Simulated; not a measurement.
# Ta2P3Au: from a guess to a relaxed structure, part 3 of 3

Aim: relax a trial structure of Ta2P3Au and see where it ends.

DFT PBE, scalar-relativistic, plane waves, PAW. The steps go on from the part before.

### 6 Relaxation repeated from the relaxed cell

Contents of input.yaml:

```yaml
crystal:
  lattice:
    - [3.5031314039, 0.0, 0.0]
    - [-1.751565702, 3.0338007886, 0.0]
    - [0.0, 0.0, 19.724525787]
  atoms:
    - { symbol: Ta, position: [0.3333333333, 0.6666666667, 0.4287520564] }
    - { symbol: Ta, position: [0.6666666667, 0.3333333333, 0.9287520564] }
    - { symbol: Ta, position: [0.3333333333, 0.6666666667, 0.0712479436] }
    - { symbol: Ta, position: [0.6666666667, 0.3333333333, 0.5712479436] }
    - { symbol: P, position: [0.6666666667, 0.3333333333, 0.3464095795] }
    - { symbol: P, position: [0.3333333333, 0.6666666667, 0.8464095795] }
    - { symbol: P, position: [0.3333333333, 0.6666666667, 0.6535904205] }
    - { symbol: P, position: [0.6666666667, 0.3333333333, 0.1535904205] }
    - { symbol: P, position: [0.0, 0.0, 0.5] }
    - { symbol: P, position: [0.0, 0.0, 0.0] }
    - { symbol: Au, position: [0.0, 0.0, 0.75] }
    - { symbol: Au, position: [0.0, 0.0, 0.25] }
basis:
  ecutwfc: 420
kpoints:
  mp_grid: { grid: [12, 12, 2] }
hamiltonian:
  xc: pbe
scf:
  occupations: { method: gaussian, width: 0.1 }
output:
  forces: true
  stress: true
  eigenvalues: true
  write_density: true
  write_potential: true
  elf: true
  volumetric_format: npy
relax:
  adjacent_minimum: "off"
  f_tol: 0.01
  max_steps: 80
  cell: { stress_tol: 0.05 }
```

Command:

```sh
$ dft run input.yaml --threads 1 --pin off --max-ram 2560MiB --backend cpu --events-out ev --progress --plain --runs-dir out
```

The log of the run:

```text
Warning: RAYON_NUM_THREADS=1 ignored (pool sized by the plan → 1); use --threads N
Engine: dft, aarch64-unknown-linux-gnu
Pseudopotentials: kind: paw
Pseudopotential: Ta, paw, valence charge 13, recommended cutoff 420 eV (normal), Ta.paw
Pseudopotential: P, paw, valence charge 5, recommended cutoff 420 eV (normal), P.paw
Pseudopotential: Au, paw, valence charge 19, recommended cutoff 420 eV (normal), Au.paw
Functional definition: PBE
  parameter kappa = 0.804
  parameter beta = 0.06672455060314922
  exchange = pbe_x(kappa = kappa, mu = beta*pi^2/3)
  correlation = pbe_c(beta = beta)
Crystal: 12 atoms, lattice volume = 209.628 Å³
Basis set: ecut = 420 eV, 4103 PW (Γ), exchange–correlation on 48×48×270 points (8 copies of the dense FFT grid, shifted against one another)
Bands: 72, of which v1, the nominal top of the filled ones, is band 60 counted from 1 (59 counted from 0)
Symmetry: 24 space group operations
Space group: P63/mmc (ITA 194), of the structure as read, at distance tolerance 5.9e-5 Å
k-points: 38 of 288
Non-local potential: Ta, projectors of the file, l = 0: 3, l = 1: 2, l = 2: 2, l = 3: 1
Non-local potential: P, projectors of the file, l = 0: 2, l = 1: 2, l = 2: 2
Non-local potential: Au, projectors of the file, l = 0: 3, l = 1: 2, l = 2: 2, l = 3: 1
PAW form: soft (Blöchl's): semilocal exchange-correlation on the pseudo side does not see the compensation charge
PAW one-centre angular grid: Ta, 590 points (default); XC on 64 Gauss nodes
PAW one-centre angular grid: P, 110 points (default); XC on 64 Gauss nodes
PAW one-centre angular grid: Au, 590 points (default); XC on 64 Gauss nodes
Initial density: superposition of atomic densities (neutral atoms: chi_scale 0, normalization atom), corrected by the library's trained network
Initial wavefunctions: pseudopotential atomic-orbital guess
Functional: x = pbe(κ = 0.804, μ = 0.2195149727645171), c = pbe(β = 0.06672455060314922)
SCF iter   1: F=—  HF=-70564.428526 eV  |F-HF|=—  |Δ(HF+E_count)|=         —  Δρ=6.61e-3  dr2=3.18e-1  ethr=1.77e-3  ⟨swp⟩=7.6  Hψ=11113  notcnv=0
preconditioner: auto → Kerker (q_TF=auto, 2.486 Å⁻¹)  [metal: Δε(μ)=0.096 eV  Ē_g=6.423 eV  σ=0.100 eV  W_gap=0.45  n_scr=68 (ndim 8)  ℏωp=21.8 eV  f_vac=0.000  D(μ)=3.32/eV (n_scr^D=10)]
SCF iter   2: F=—  HF=-70564.401676 eV  |F-HF|=—  |Δ(HF+E_count)|=   2.69e-2  Δρ=2.68e-3  dr2=3.41e-2  ethr=2.65e-4  ⟨swp⟩=1.4  Hψ=3193  notcnv=0
SCF iter   3: F=—  HF=-70564.398894 eV  |F-HF|=—  |Δ(HF+E_count)|=   2.78e-3  Δρ=9.36e-4  dr2=3.97e-3  ethr=2.85e-5  ⟨swp⟩=2.0  Hψ=3013  notcnv=0
SCF iter   4: F=—  HF=-70564.398627 eV  |F-HF|=—  |Δ(HF+E_count)|=   2.67e-4  Δρ=2.10e-4  dr2=3.51e-4  ethr=3.31e-6  ⟨swp⟩=2.0  Hψ=3596  notcnv=0
SCF iter   5: F=—  HF=-70564.398609 eV  |F-HF|=—  |Δ(HF+E_count)|=   1.78e-5  Δρ=9.15e-5  dr2=6.58e-5  ethr=2.92e-7  ⟨swp⟩=2.6  Hψ=3825  notcnv=0
SCF iter   6: F=—  HF=-70564.398761 eV  |F-HF|=—  |Δ(HF+E_count)|=   1.51e-4  Δρ=2.61e-5  dr2=5.18e-6  ethr=5.48e-8  ⟨swp⟩=2.2  Hψ=3395  notcnv=0
SCF iter   7: F=—  HF=-70564.398761 eV  |F-HF|=—  |Δ(HF+E_count)|=   2.04e-7  Δρ=6.93e-6  dr2=1.92e-7  ethr=4.31e-9  ⟨swp⟩=2.0  Hψ=3414  notcnv=0
SCF iter   8: F=-70564.398761 eV  HF=-70564.398761 eV  |F-HF|=1.16e-9  |Δ(HF+E_count)|=   3.54e-8  Δρ=1.76e-6  dr2=7.47e-9  ethr=8.33e-11  ⟨swp⟩=16.1  Hψ=21394  notcnv=0
SCF 1 converged in 8 iterations: F = -70564.398761 eV  dr2 = 7.47e-9
relax step   1: F+E_penalty+E_count = -70564.39876096 eV  Δ(F+E_penalty+E_count) = +0.000e0 eV  max|allowed force component| = 1.062e-2 eV/Å  Δτ_max = 0.0000 Å  P = -0.016 GPa  Ω = 209.628 Å³  (8 SCF iters, dr2 threshold 1.00e-7 eV, accepted)
Crystal: 12 atoms, lattice volume = 209.532 Å³
Initial density: handed on by an earlier stage of this run
Initial wavefunctions: those handed on with the density
iter 1 solved again at ethr=1.96e-7 eV; its pass at ethr=3.10e-3 eV (dr2=2.36e-4 eV) is discarded
SCF iter   1: F=—  HF=-70564.398719 eV  |F-HF|=—  |Δ(HF+E_count)|=         —  Δρ=1.78e-4  dr2=2.49e-4  ethr=1.96e-7  ⟨swp⟩=2.7  Hψ=11416  notcnv=0
preconditioner: auto → Kerker (q_TF=auto, 2.486 Å⁻¹)  [metal: Δε(μ)=0.042 eV  Ē_g=6.348 eV  σ=0.100 eV  W_gap=0.23  n_scr=68 (ndim 8)  ℏωp=21.8 eV  f_vac=0.000  D(μ)=3.43/eV (n_scr^D=10)]
SCF iter   2: F=—  HF=-70564.398706 eV  |F-HF|=—  |Δ(HF+E_count)|=   1.34e-5  Δρ=7.01e-5  dr2=3.90e-5  ethr=1.96e-7  ⟨swp⟩=2.0  Hψ=3092  notcnv=0
SCF iter   3: F=—  HF=-70564.398697 eV  |F-HF|=—  |Δ(HF+E_count)|=   9.32e-6  Δρ=3.08e-5  dr2=1.10e-5  ethr=3.25e-8  ⟨swp⟩=1.7  Hψ=2796  notcnv=0
SCF iter   4: F=—  HF=-70564.398699 eV  |F-HF|=—  |Δ(HF+E_count)|=   2.01e-6  Δρ=1.36e-5  dr2=5.98e-7  ethr=9.14e-9  ⟨swp⟩=2.0  Hψ=3663  notcnv=0
SCF iter   5: F=—  HF=-70564.398841 eV  |F-HF|=—  |Δ(HF+E_count)|=   1.42e-4  Δρ=9.55e-6  dr2=4.26e-7  ethr=4.98e-10  ⟨swp⟩=2.1  Hψ=4822  notcnv=0
SCF iter   6: F=—  HF=-70564.398841 eV  |F-HF|=—  |Δ(HF+E_count)|=   4.16e-8  Δρ=3.19e-6  dr2=3.87e-8  ethr=3.55e-10  ⟨swp⟩=1.9  Hψ=2998  notcnv=0
SCF iter   7: F=-70564.398841 eV  HF=-70564.398841 eV  |F-HF|=4.51e-10  |Δ(HF+E_count)|=   5.66e-9  Δρ=3.51e-7  dr2=7.67e-10  ethr=5.88e-12  ⟨swp⟩=10.1  Hψ=17774  notcnv=0
SCF 2 converged in 7 iterations: F = -70564.398841 eV  dr2 = 7.67e-10
relax step   2: F+E_penalty+E_count = -70564.39884100 eV  Δ(F+E_penalty+E_count) = -8.005e-5 eV  max|allowed force component| = 3.891e-3 eV/Å  Δτ_max = 0.0022 Å  P = +0.007 GPa  Ω = 209.532 Å³  energy of the carried Pulay correction = +2.537e-5 eV  (7 SCF iters, dr2 threshold 7.06e-9 eV, accepted)
Initial wavefunctions: pseudopotential atomic-orbital guess (no wavefunctions were taken with the density)
iter 1 solved again at ethr=5.61e-7 eV; its pass at ethr=3.10e-3 eV (dr2=6.73e-4 eV) is discarded
SCF iter   1: F=—  HF=-70564.398655 eV  |F-HF|=—  |Δ(HF+E_count)|=         —  Δρ=1.40e-6  dr2=3.95e-9  ethr=5.61e-7  ⟨swp⟩=4.0  Hψ=18315  notcnv=0
eigensolver tolerance schedule: the retry pair's looser diagonalisation over-reported the residual by 170170.02 of it (diagonalisation noise at an unbounded share of the residual, at the tolerance the schedule requests for it); recorded, not acted on — ethr = c·dr2/N_el stays at c = 1.0e-1
preconditioner: auto → Kerker (q_TF=auto, 2.486 Å⁻¹)  [metal: Δε(μ)=0.041 eV  Ē_g=6.349 eV  σ=0.100 eV  W_gap=0.22  n_scr=68 (ndim 8)  ℏωp=21.8 eV  f_vac=0.000  D(μ)=3.43/eV (n_scr^D=10)]
SCF iter   2: F=—  HF=-70564.398815 eV  |F-HF|=—  |Δ(HF+E_count)|=   1.60e-4  Δρ=8.26e-7  dr2=1.03e-9  ethr=3.29e-12  ⟨swp⟩=4.9  Hψ=8338  notcnv=0
SCF iter   3: F=—  HF=-70564.398815 eV  |F-HF|=—  |Δ(HF+E_count)|=  1.46e-11  Δρ=5.24e-7  dr2=5.41e-10  ethr=1.00e-12  ⟨swp⟩=1.2  Hψ=2778  notcnv=0
SCF iter   4: F=-70564.398815 eV  HF=-70564.398815 eV  |F-HF|=7.28e-11  |Δ(HF+E_count)|=  4.37e-11  Δρ=1.51e-7  dr2=1.04e-10  ethr=1.00e-12  ⟨swp⟩=9.7  Hψ=15773  notcnv=0
SCF 3 converged in 4 iterations: F = -70564.398815 eV  dr2 = 1.04e-10
relax step   3: F+E_penalty+E_count = -70564.39881490 eV  Δ(F+E_penalty+E_count) = +2.610e-5 eV  max|allowed force component| = 3.887e-3 eV/Å  Δτ_max = 0.0000 Å  P = +0.006 GPa  Ω = 209.532 Å³  stress off target by 1.53e-2 GPa  SCF on the basis re-selected at this cell (its energy is not comparable with the rows above)  (4 SCF iters)
basis re-selected at this cell: Δ(F+E_penalty+E_count) = +2.610e-5 eV, ΔP = -0.000 GPa vs the last step (what re-selecting the basis moved, of the pressure what is left beyond the Pulay correction that the steps carried, after the strain that the cell walked since its last selection, with what the two solves' SCF thresholds leave and, on support functions, any second-order correction that the steps lacked; it is no measure of the basis error at this ecutwfc). This SCF's stress stands 1.53e-2 GPa from its target on what of the cell is left free (relax.cell.stress_tol is 5.00e-2 GPa) and its largest allowed force component is 3.89e-3 eV/Å (relax.f_tol is 1.00e-2 eV/Å): within both
SCF converged after 4 iterations
Free energy (F): -70564.398815 eV
Harris-Foulkes:  -70564.398815 eV  (|F-HF|=7.28e-11)
Internal energy: -70564.381645 eV  (E = F + TS)
E sigma→0 (E₀):  -70564.390230 eV
Entropy (-TS):   -0.017170 eV (-1.431 meV/atom)
Fermi energy:    14.176225 eV
--- Per-component energies (eV) ---
  E_band       = -1124.492906
  E_kinetic    = 3101.714498
  E_local      = -8155.081441  (includes V_loc(G=0)·N_el)
  E_nonlocal   = 410.522935
  E_hartree    = 3238.084224
  E_xc         = -1700.970008
  E_vxc        = -1734.201743  (∫ρ·V_xc dr)
  E_paw        = -56417.794441  (= ΣΔE_a)
  E_vpaw       = -1223.618942  (= ΣTr[D̂ρ^β])
  E_aug_tail   = 0.003508  (compensation charges beyond the density's cutoff)
  E_ewald      = -11040.860920
  E_smearing   = -0.017170  (= −TS)
  E_closure    = 0.000000  (closes the sum)
  Σ components = -70564.398815   (vs F -70564.398815, Δ=0.00e0)
--- Forces (eV/Å), atoms counted from 1 ---
  atom   1  Ta     0.00000000     0.00000000     0.00388677
  atom   2  Ta    -0.00000000    -0.00000000     0.00388677
  atom   3  Ta     0.00000000     0.00000000    -0.00388677
  atom   4  Ta    -0.00000000    -0.00000000    -0.00388677
  atom   5  P     -0.00000000    -0.00000000    -0.00039100
  atom   6  P      0.00000000     0.00000000    -0.00039100
  atom   7  P      0.00000000     0.00000000     0.00039100
  atom   8  P     -0.00000000    -0.00000000     0.00039100
  atom   9  P     -0.00000000     0.00000000     0.00000000
  atom  10  P     -0.00000000     0.00000000     0.00000000
  atom  11  Au     0.00000000     0.00000000     0.00000000
  atom  12  Au    -0.00000000    -0.00000000     0.00000000
  max |Σ_I F_I| component: 6.71e-17 eV/Å
--- Stress (GPa, compression-positive) ---
        0.015291      -0.000000       0.000000
       -0.000000       0.015291       0.000000
        0.000000       0.000000      -0.011376
  P = ⅓ Tr σ = 0.0064 GPa (0.064 kbar)
--- Band table (eV; the first three rows and the last of 38) ---
  k-point 0: bands = ["-90.6619", "-90.6619", "-54.3792", "-54.3792", "-54.3730", "-54.3730", "-42.1446", "-42.1446", "-42.1180", "-42.1180", "-42.1180", "-42.1180", "-20.9915", "-20.9914", "-20.8608", "-20.8608", "-20.8608", "-20.8608", "-20.8421", "-20.8421", "-20.8420", "-20.8420", "-20.8420", "-20.8420", "0.6230", "0.6649", "2.2769", "2.7700", "2.9711", "3.6098", "6.6315", "7.4925", "8.3307", "9.4991", "9.8625", "9.8625", "9.8922", "9.8922", "10.3148", "10.3148", "10.4081", "10.4081", "10.5331", "10.6337", "10.6722", "10.6722", "10.7407", "10.7407", "11.5247", "12.2650", "12.2650", "12.2818", "12.2818", "12.9408", "13.2086", "13.2790", "13.2790", "13.3008", "13.3008", "13.9207", "15.0641", "15.0641", "15.0692", "15.0692", "15.2034", "15.2034", "15.2134", "15.2134", "15.7200", "15.8193", "17.0968", "17.0968"]
  k-point 1: bands = ["-90.6619", "-90.6619", "-54.3792", "-54.3792", "-54.3730", "-54.3730", "-42.1446", "-42.1446", "-42.1180", "-42.1180", "-42.1180", "-42.1180", "-20.9914", "-20.9914", "-20.8608", "-20.8608", "-20.8608", "-20.8608", "-20.8421", "-20.8421", "-20.8420", "-20.8420", "-20.8420", "-20.8420", "0.6433", "0.6433", "2.4403", "2.4403", "3.3683", "3.3683", "6.9707", "6.9707", "8.9767", "8.9767", "9.8765", "9.8765", "9.8765", "9.8765", "10.3585", "10.3585", "10.3585", "10.3585", "10.5570", "10.5570", "10.7102", "10.7102", "10.7102", "10.7102", "12.1411", "12.1411", "12.2739", "12.2739", "12.2739", "12.2739", "13.2885", "13.2885", "13.2885", "13.2885", "13.7175", "13.7175", "15.1059", "15.1059", "15.1059", "15.1059", "15.1678", "15.1678", "15.1678", "15.1678", "15.7651", "15.7651", "17.1459", "17.1459"]
  k-point 2: bands = ["-90.6619", "-90.6619", "-54.3787", "-54.3787", "-54.3727", "-54.3727", "-42.1445", "-42.1445", "-42.1189", "-42.1189", "-42.1182", "-42.1182", "-20.9883", "-20.9882", "-20.8757", "-20.8757", "-20.8645", "-20.8645", "-20.8534", "-20.8533", "-20.8441", "-20.8441", "-20.8397", "-20.8397", "0.7309", "0.7705", "2.3688", "2.8518", "3.0118", "3.6175", "6.7699", "7.5800", "8.3219", "9.5340", "9.6443", "9.7361", "9.8949", "9.9171", "10.2441", "10.3320", "10.3727", "10.3873", "10.4580", "10.6237", "10.6346", "10.6348", "10.6988", "11.0502", "11.1400", "11.7392", "12.3411", "12.3717", "12.4095", "12.9476", "12.9853", "13.1063", "13.1186", "13.1424", "13.7044", "13.9772", "14.8398", "15.0073", "15.0146", "15.0537", "15.1062", "15.2155", "15.4049", "15.5095", "15.9395", "15.9647", "16.4588", "16.9667"]
  k-point 37: bands = ["-90.6616", "-90.6616", "-54.3688", "-54.3688", "-54.3688", "-54.3688", "-42.1429", "-42.1429", "-42.1280", "-42.1280", "-42.1276", "-42.1276", "-21.0092", "-21.0092", "-20.9903", "-20.9903", "-20.9903", "-20.9903", "-20.9555", "-20.9555", "-20.8660", "-20.8660", "-20.8660", "-20.8660", "2.6629", "2.6629", "4.3490", "4.3490", "4.4084", "4.4084", "7.8522", "7.8522", "7.8886", "7.8886", "8.7896", "8.7896", "9.2548", "9.2548", "9.4530", "9.4530", "9.5610", "9.5610", "9.7715", "9.7715", "10.1077", "10.1077", "10.1720", "10.1720", "11.3434", "11.3434", "11.6306", "11.6306", "12.4857", "12.4857", "12.6772", "12.6772", "13.5076", "13.5076", "13.8066", "13.8066", "14.8491", "14.8491", "15.0083", "15.0083", "15.5235", "15.5235", "16.2913", "16.2913", "16.5012", "16.5012", "17.1942", "17.1942"]
--- Relaxed structure (2 steps of the walk, 2 accepted, 1 SCFs on fresh bases) ---
  F+E_penalty+E_count = -70564.39881490 eV   max|allowed force component| = 3.887e-3 eV/Å   (the final SCF, on the basis selected at the relaxed cell)
  cell:  # Å, volume = 209.5317 Å³
    - [3.5032403949613693, 2.886844584344017e-11, 0.0]
    - [-1.7516201975056855, 3.033895177585942, 0.0]
    - [0.0, 0.0, 19.714202712806166]
  atoms:
    - { symbol: Ta, position: [0.33333333333333326, 0.6666666666666665, 0.4287160575977583] }
    - { symbol: Ta, position: [0.6666666666666666, 0.3333333333333333, 0.9287160575977583] }
    - { symbol: Ta, position: [0.33333333333333326, 0.6666666666666665, 0.07128394240224166] }
    - { symbol: Ta, position: [0.6666666666666666, 0.3333333333333333, 0.5712839424022416] }
    - { symbol: P, position: [0.6666666666666666, 0.3333333333333333, 0.346300069898757] }
    - { symbol: P, position: [0.33333333333333326, 0.6666666666666665, 0.846300069898757] }
    - { symbol: P, position: [0.33333333333333326, 0.6666666666666665, 0.653699930101243] }
    - { symbol: P, position: [0.6666666666666666, 0.3333333333333333, 0.15369993010124303] }
    - { symbol: P, position: [-2.216566689456605e-35, -1.983825404382282e-34, 0.5] }
    - { symbol: P, position: [-1.5730103684921692e-35, -1.8780213828157267e-34, -3.664480738999838e-21] }
    - { symbol: Au, position: [1.7300367666411375e-32, 1.3344532219994383e-32, 0.7499999999999999] }
    - { symbol: Au, position: [-1.735386189725039e-32, -1.374129730087075e-32, 0.25] }
```

Wall time 3.3 min (1 thread of Arm Neoverse N1, shared host); peak memory 0.72 GiB.

The steps of the relaxation:

```csv
step,E - E(step 1) (eV/cell),largest force component (eV/Å),pressure (GPa),volume (Å³)
1,0.0000,0.0106,-0.02,209.63
2,-0.0001,0.0039,0.01,209.53
3,-0.0001,0.0039,0.01,209.53
```

Step 1 is the start. Step 3 repeats the geometry before it on a plane-wave basis chosen anew for that cell, so its energy need not be comparable with the rows above.

|  | before | after | change |
| --- | --- | --- | --- |
| a (Å) | 3.503 | 3.503 | 0.0 % |
| b (Å) | 3.503 | 3.503 | 0.0 % |
| c (Å) | 19.725 | 19.714 | -0.1 % |
| volume (Å³/atom) | 17.47 | 17.46 | 0.0 % |
| shortest distance (Å) | 2.463 | 2.463 | 0.0 % |
| space group (0.01 Å) | P6_3/mmc | P6_3/mmc | same |

The run keeps the 24 symmetry operations of the start, so it could not have lowered the symmetry.

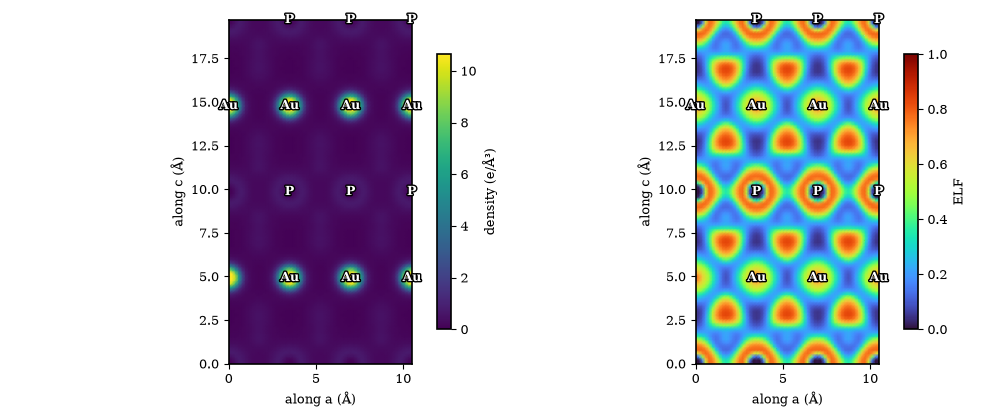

Density (left) and ELF (right) in a lattice plane of the grid's cell (edges 3.50 and 19.71 Å, at 0.000 of the third edge), which holds P and Au. Only atoms in the plane are labelled; the density scale stops at 10.65 e/Å³. Both are smooth fields of the valence electrons: close to the nuclei they are not physical.

Maxima of ELF outside the ion cores: 0.86 on the P–Ta line, 0.9 Å from P; 0.85 beside P, off the lines to its neighbours, 0.8 Å from P; 0.83 in the shell around P, 0.8 Å from P.

### 7 Outcome

What follows sums up all 3 parts. Changes of volume or cell count from the first structure of part 1.

```
                              quantity                                                                        value
symmetry at the end (tolerance 0.05 Å)                                               space group P6_3/mmc (No. 194)
                     conventional cell  a = 3.503 Å, b = 3.503 Å, c = 19.714 Å, α = 90.00°, β = 90.00°, γ = 120.00°
                                volume                                                                17.46 Å³/atom
     energy over the elements, black P                                                                -0.22 eV/atom
                       gap on the mesh                                                                 none (metal)
```

The space group P6_3/mmc (No. 194) is kept, and the volume per atom grows by 6.7 % from the first guess. It lies below the elements, which doesn't yet make it stable: competing phases were not computed in this session. No finished test with a distortion of lower symmetry is shown, so the end may be a saddle point. These runs have no spin-orbit coupling; with Au, Ta it would split and shift bands.
